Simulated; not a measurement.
# AlN (P6_3mc): Ag_Al, q = +1, part 2 of 2

Wanted: the geometry of Ag_Al at charge +1 in AlN (P6_3mc), and the states that it brings. We take a cell of 72 host atoms with 1 Al taken out and 1 Ag put in.

Plane-wave PAW DFT, r2SCAN; relaxation and single points of a defect supercell at fixed charge in a uniform background.

So far: The starting structure; Geometry, r2SCAN.

## 2. Geometry, r2SCAN (continued)

Level of this step: plane-wave PAW DFT, r2SCAN; relaxation of all atoms of a defect supercell at fixed charge in a uniform background; PAW set soft_1.

The steps of the relaxation:

```csv
step,energy less that of the first step (eV),largest force component (eV/Å)
1,0.0000,5.1046
2,-2.9131,2.0988
3,-3.7105,0.6164
4,-3.7524,0.1047
5,-3.7538,0.0811
6,-3.7555,0.0044
7,-3.7555,0.0044
```

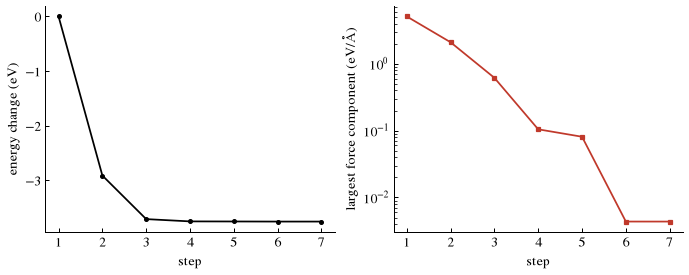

Energy and largest force along the relaxation.

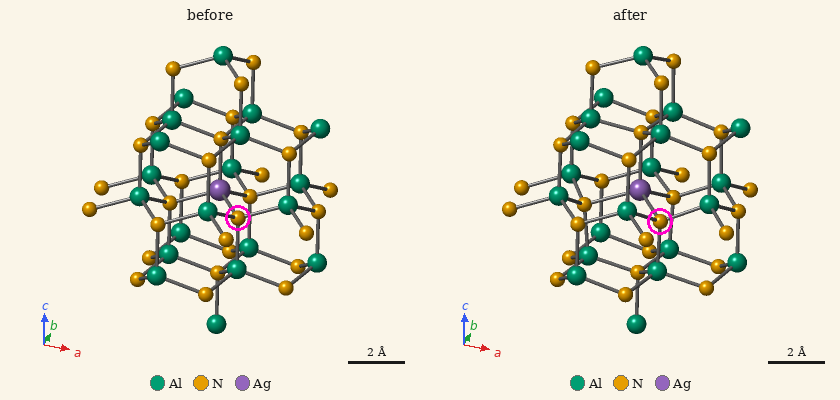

Before and after: the atoms that start within 5 Å of the centre. N35, which moves most, is ringed if it is among them.

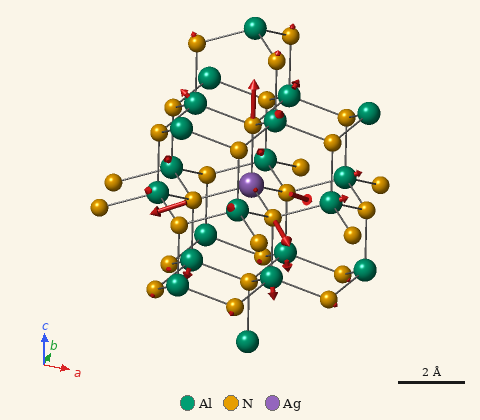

Displacements in the relaxation from the typed sites near the centre, exaggerated, the mean shift taken out; the longest in the cell stands for 0.23 Å.

The atoms that moved most (Å, from the sites as typed, ahead of the random displacement, the mean shift of all atoms taken out):

```csv
atom,dx,dy,dz,length
N35,0.185,-0.107,-0.084,0.229
N40,0.002,-0.002,0.222,0.222
N43,-0.007,0.202,-0.082,0.218
N11,-0.178,-0.094,-0.081,0.217
Al33,0.023,-0.013,-0.072,0.076
Al41,-0.001,0.019,-0.069,0.072
Al9,-0.017,-0.008,-0.069,0.072
Al37,0.041,-0.024,0.044,0.065
```

The largest force component ends at 0.0044 eV/Å, within the tolerance of 0.02 eV/Å. The energy fell by 3.76 eV, counted from the randomly displaced start.

Neighbours of Ag34 at the end:

```csv
atom,distance (Å)
N35,2.102
N11,2.110
N43,2.111
N40,2.125
N36,3.064
Al37,3.126
Al33,3.131
Al45,3.136
Al9,3.137
Al41,3.137
Al13,3.137
Al58,3.139
Al26,3.140
Al66,3.149
Al2,3.150
Al42,3.158
```

## 3. Single point

The relaxed structure is kept and the sampling changed to a 2×2×2 shifted mesh. This run also reports how far each state near the gap is spread, and the spin density at the nuclei.

The sampling is now a 2×2×2 shifted mesh.

The input, qp1_M3.point/input.yaml:

```yaml
crystal:
  checkpoint: "../qp1_M3.relax.run"
  host: checkpoint
total_charge: 1
basis:
  ecutwfc: 500
  xc_grid: 2
hamiltonian:
  xc: r2scan
  pseudopotentials: { kind: paw, paw: { folder: soft_1 } }
kpoints:
  mp_grid: { grid: [2, 2, 2], shift: [0.5, 0.5, 0.5] }
magnetization:
  spin_polarized: true
  initial_magnetization: 3
  spin_locking: { lock_magnetization: hard }
scf:
  occupations: { method: fermi_dirac, width: 0.01 }
  max_iter: 60
output:
  forces: true
  eigenvalues: true
  charged_corrections:
    epsilon: [4.49, 4.49, 4.72]
    static_epsilon: [8.15, 8.15, 9.65]
    defect_position: [0.444444, 0.555556, 0.499602]
  eigenstates: { localisation: true }
  populations: true
  efg: {}
checkpoint:
  read: "../qp1_M3.relax.run"
  write: "../qp1_M3.point.run"
  compress: false
  write_wavefunctions: false
  write_every: 100000
```

The run is started by

```console
dft run input.yaml --threads 4 --pin off --max-ram 15073MiB --backend cpu --events-out ev --progress --plain --runs-dir out
```

Numbers of over 12 decimals in the logs are rounded to 6 here.

What it wrote:

```text
[...]
crystal.checkpoint: the structure is that of <dir>, a `relax` run, at its step 7: its result, under r2scan at a charge of 1 e; 72 atoms read, 0 with a starting moment; crystal.structure_sha256 for this input is
Ag: output.efg is read without spin–orbit coupling, which moves field gradients at and beside such atoms by some per cent and up to a factor of two; PAW files take it under magnetization.noncollinear and magnetization.spin_orbit
[...]
Crystal: 72 atoms, lattice volume = 748.907 Å³
Basis set: ecut = 500 eV, 18913 PW (Γ), exchange–correlation on 144×144×150 points (8 copies of the dense FFT grid, shifted against one another)
Bands: 225, of which v1, the nominal top of the filled ones, is band 152 counted from 1 (151 counted from 0)
Symmetry: 1 space group operations
[...]
k-points: 4 of 8 (time reversal used)
[...]
Stability of the state it starts from, as read at its close in the collinear treatment: not read, because the mixer in use, unlike msr1, does not test its closes by its own steps (another_mixer); its run was given moments
Starting moments: Σ|m| = 3 μB on 72 of 72 sites; this step starts from the density that it was given
[...]
SCF iter   9: F=-40488.692392 eV  HF=-40488.692392 eV  |F-HF|=1.13e-8  |Δ(HF+E_count)|=   3.30e-7  Δρ=1.99e-6 (↑1.76e-6 ↓1.99e-6)  dr2=7.63e-8  dr2_τ=7.56e-10  dr2_m=1.04e-9  M=3.000 μB ∫|m|=3.178 μB  ethr=3.30e-11  ⟨swp⟩=5.0  Hψ=7178  notcnv=0
SCF 1 converged in 9 iterations: F = -40488.692392 eV  dr2 = 7.63e-8
[...]
this state was not tested for a lower state beside it, because the mixer in use, unlike msr1, does not test its closes by its own steps (another_mixer; see scf.mixing.algorithm and scf.lower_state_search)
SCF converged after 9 iterations
Magnetization: 3.0000 μB (153.0000 up, 150.0000 down)
Absolute magnetization: 3.1824 μB (∫|ρ↑−ρ↓|, with the PAW one-centre terms)
[...]
Per-site moments (μB) at R_I (Å): [(2.0184836077179445e-5, 0.776466), (0.000790611, 0.769563), (0.00131796, 0.774100), [... 69 left out ...]
Free energy (F): -40488.692392 eV
[...]
Internal energy: -40488.692392 eV  (E = F + TS)
E sigma→0 (E₀):  -40488.692392 eV
Fermi energy:    7.516052 (↑ 9.841419, ↓ 7.389388) eV
[...]
--- Forces (eV/Å), atoms counted from 1 ---
  atom   1  Al     0.02593308    -0.01190292    -0.03516652
  atom   2  Al     0.13373185     0.05683417     0.05282900
  [... 6 atoms left out ...]
  atom   9  Al     0.00704013    -0.03485908    -0.02700836
  [... 1 atom left out ...]
  atom  11  N     -0.03822621    -0.09096461     0.00380546
  [... 1 atom left out ...]
  atom  13  Al     0.02386209    -0.01270517    -0.00327466
  [... 20 atoms left out ...]
  atom  34  Ag    -0.04503326     0.02584774    -0.00192416
  atom  35  N      0.08512009    -0.05068162     0.01658989
  atom  36  N     -0.03931410     0.03133677     0.03115645
  atom  37  Al     0.04121861    -0.01980833    -0.02681874
  [... 2 atoms left out ...]
  atom  40  N     -0.03238876     0.02657519     0.05677329
  atom  41  Al     0.03509828     0.00081955    -0.03503359
  [... 1 atom left out ...]
  atom  43  N      0.05040454     0.06864788     0.00544517
  [... 29 atoms left out ...]
  max |Σ_I F_I| component: 3.06e-2 eV/Å
--- PAW observables at the nuclei: V_zz in 10²¹ V/m², potentials from the cell's mean, atoms counted from 1 ---
  [... 16 lines on atoms farther from the defect left out ...]
  atom   9  Al V_zz =    +1.433867   η = 0.2832   by run symmetry: allowed
            electrostatic potential = -1231.152972 V   contact ρ = 10108.196249 e/Å³   contact ρ_s (e/Å³): all electrons -0.085325, valence -0.083039
  [... 2 lines on atoms farther from the defect left out ...]
  atom  11  N  V_zz =    +7.532269   η = 0.0250   by run symmetry: allowed
[...]
atom  13  Al V_zz =    +1.030902   η = 0.0368   by run symmetry: allowed
[...]
atom  34  Ag V_zz =    -1.002103   η = 0.3638   by run symmetry: allowed
[...]
atom  35  N  V_zz =    +7.486293   η = 0.0290   by run symmetry: allowed
[...]
atom  36  N  V_zz =    +0.273718   η = 0.1131   by run symmetry: allowed
[...]
atom  37  Al V_zz =    +0.964680   η = 0.1139   by run symmetry: allowed
[...]
atom  40  N  V_zz =    +6.952651   η = 0.0031   by run symmetry: allowed
[...]
atom  41  Al V_zz =    +1.419535   η = 0.2933   by run symmetry: allowed
[...]
atom  43  N  V_zz =    +7.531089   η = 0.0253   by run symmetry: allowed
[...]
F Makov-Payne    = n/a  (the rows are of the electrons' constant alone; dft place-levels tells what screens the charge)
[...]
--- Band table (eV; the first three rows and the last of 8) ---
[...]
[... further k-points left out ...]
--- Löwdin populations: 72 sites ---
  site symbol       q [e]    m [muB]
     0     Al      1.8520    -0.0002
     1     Al      1.8740    -0.0088
  [... 6 atoms left out ...]
     8     Al      1.8700    -0.0114
  [... 1 atom left out ...]
    10      N      5.9086     0.5589
  [... 1 atom left out ...]
    12     Al      1.8727    -0.0111
  [... 20 atoms left out ...]
    33     Ag     17.8424     0.4508
    34      N      5.9074     0.5612
    35      N      6.0578     0.0336
    36     Al      1.8734    -0.0110
  [... 2 atoms left out ...]
    39      N      5.9262     0.5019
    40     Al      1.8700    -0.0114
  [... 1 atom left out ...]
    42      N      5.9091     0.5581
  [... 29 atoms left out ...]
  spilling = 0.007989 (of n_electrons = 303.000000)
```

The job ended after 3.6 min (4 threads of Arm Neoverse V1, shared host; peak memory 4.7 GiB; 14 min of CPU time).

Under r2SCAN at a 2×2×2 shifted mesh the largest force component on this structure is 0.14 eV/Å, so it isn't at rest in these settings.

States next to the filling edge at the first k-point, on the run's own zero (eigenstates.tsv). The participation number counts the atoms that a state is spread over, of 72; bands count from 0.

```csv
spin,band,energy (eV),occupation,participation,largest share on,share
down,144,6.572,1.00,41.6,N39,0.05
down,145,6.633,1.00,39.2,N43,0.06
down,146,6.741,1.00,39.8,N63,0.05
down,147,6.753,1.00,40.6,N36,0.06
down,148,6.841,1.00,39.9,N28,0.05
down,149,6.907,1.00,41.0,N20,0.04
down,150,7.860,0.00,6.5,Ag34,0.24
down,151,8.163,0.00,6.9,N35,0.24
down,152,8.264,0.00,6.2,N40,0.31
down,153,13.164,0.00,65.1,Al18,0.03
down,154,13.218,0.00,64.3,Al53,0.03
up,147,6.672,1.00,35.0,N55,0.06
up,148,6.732,1.00,34.7,Ag34,0.07
up,149,6.804,1.00,39.5,N63,0.05
up,150,6.906,1.00,37.6,N4,0.05
up,151,6.994,1.00,11.2,N35,0.18
up,152,7.171,1.00,10.9,N40,0.22
up,153,12.955,0.00,28.1,Ag34,0.13
up,154,13.150,0.00,64.8,Al18,0.03
up,155,13.210,0.00,65.1,Al45,0.03
up,156,13.402,0.00,62.5,Al18,0.03
up,157,13.497,0.00,64.0,Al61,0.03
```

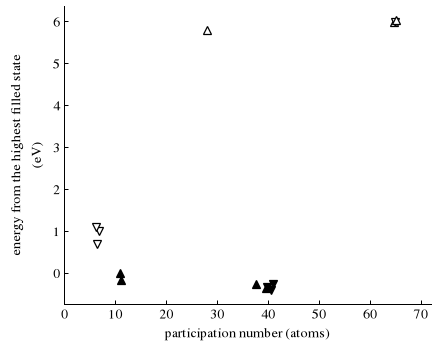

States next to the filling edge at the first k-point: energy against spread. Filled marks are occupied, open marks empty; triangles up and down are the spins.

Under r2SCAN at the first k-point of a 2×2×2 shifted mesh, the highest filled state is spin up, spread over 11 of 72 atoms, and the lowest empty one, 0.69 eV above it, is spin down, spread over 6 of 72 atoms.

Valence electrons by atom (Löwdin), nearest atoms first, with the excess over far atoms of the same element, which can also hold differences between inequivalent host sites (the log counts sites from 0):

```csv
atom,distance from the centre (Å),electrons,excess
Ag34,0.01,17.842,-
N11,2.10,5.909,-0.152
N43,2.11,5.909,-0.152
N35,2.11,5.907,-0.153
N40,2.13,5.926,-0.134
N36,3.06,6.058,-0.003
Al9,3.13,1.870,0.017
Al13,3.13,1.873,0.019
```

The largest moments in the atoms' spheres: Ag34 0.50, N35 0.38, N11 0.38, N43 0.38, N40 0.34, N59 0.06 μB.

Contact couplings A = (2/3) μ0 ge μB gN μN ρs / (2S h), for each element's most abundant magnetic isotope:

```csv
atom,isotope,distance from the centre (Å),contact spin density (e/Å³),A (MHz)
Ag34,107Ag,0.01,-7.59,68.2
N11,14N,2.10,0.572,9.1
N43,14N,2.11,0.571,9.1
N35,14N,2.11,0.566,9.0
N40,14N,2.13,0.525,8.4
Al9,27Al,3.13,-0.0853,-4.9
Al41,27Al,3.13,-0.0853,-4.9
Al33,27Al,3.14,-0.0845,-4.9
Al13,27Al,3.13,-0.0773,-4.4
Al37,27Al,3.13,-0.0772,-4.4
```

From the caveats of place-levels on the r2SCAN run of this state at a 2×2×2 shifted mesh, each cut to its opening words:

- charge +1 (3 μB): its displacements don't fall off away from the defect: farther atoms stand 0.013 Å off the host's places
- charge +1 (3 μB): flagged: stability check not made

## 4. Results

```yaml
charge: +1
total_moment: 3.00 μB, locked in the input
energy_gained_in_the_first_finished_relaxation_of_this_state_as_set_up: 3.76 eV, from the randomly displaced start
largest_displacement_from_the_ideal_sites: 0.23 Å
neighbours_of_ag34: N 2.10, N 2.11, N 2.11, N 2.13, N 3.06, Al 3.13, Al 3.13, Al 3.14, Al 3.14, Al 3.14, Al 3.14, Al 3.14, Al 3.14, Al 3.15 Å
correction_by_place_levels_image_charge_and_alignment_r2scan: 0.48 eV
move_of_ag34_off_its_site: 0.01 Å
highest_filled_state_at_the_first_k_point: spin up, spread over 11 of 72 atoms
lowest_empty_state_at_the_first_k_point: 0.69 eV above it, spin down, spread over 6 of 72 atoms
largest_moment_in_an_atom_s_sphere: 0.50 μB on Ag34
largest_contact_hyperfine_coupling: 68 MHz (107Ag, Ag34)
```

What this shows: At charge +1 the cell relaxes by 3.76 eV from its start (a figure that depends in part on that start) in its first finished relaxation; after the last one (r2SCAN) atoms stand up to 0.23 Å from the ideal sites; at the first k-point the highest filled state is spread over 11 of 72 atoms and the lowest empty one lies 0.69 eV above it. place-levels (r2SCAN) holds charge +1 at 3 μB (lowest) and 1 μB (0.15 eV over the lowest), and puts (+1/0) at 0.62 eV above the valence top, with a gap of 4.88 eV. The energy fell by 3.756 eV from the randomly displaced start; against the sites as typed, N35 ends farthest off, by 0.23 Å, once the mean shift is taken out. Against a neutral run at the same places, place-levels reads the difference in charge as narrow (1.08 Å where it is widest against the cell, wide from 1.40 Å); the carrier so read can be that of either run. Keep in mind: r2SCAN makes the gap too small and tends to spread out bound carriers; spin–orbit coupling, which can matter with heavy atoms, is left out; force components of up to 0.14 eV/Å remain in a run at the final settings.

[Logs are printed without paths, hosts, clocks, repeated set-up lines and the standing remarks that a program may print on its own settings, such as how far it seeks lower states.]

[Hosts, paths, dates, database ids (printed as entryN), source tags and the programs' standing remarks are cut or masked in the printed files.]

[A defect's name tells the site on which it was built; relaxed atoms can leave that site.]

[For some hosts the program warned that the k-mesh of the response run may be too coarse for force constants and the static dielectric constant; such warnings are not shown here.]
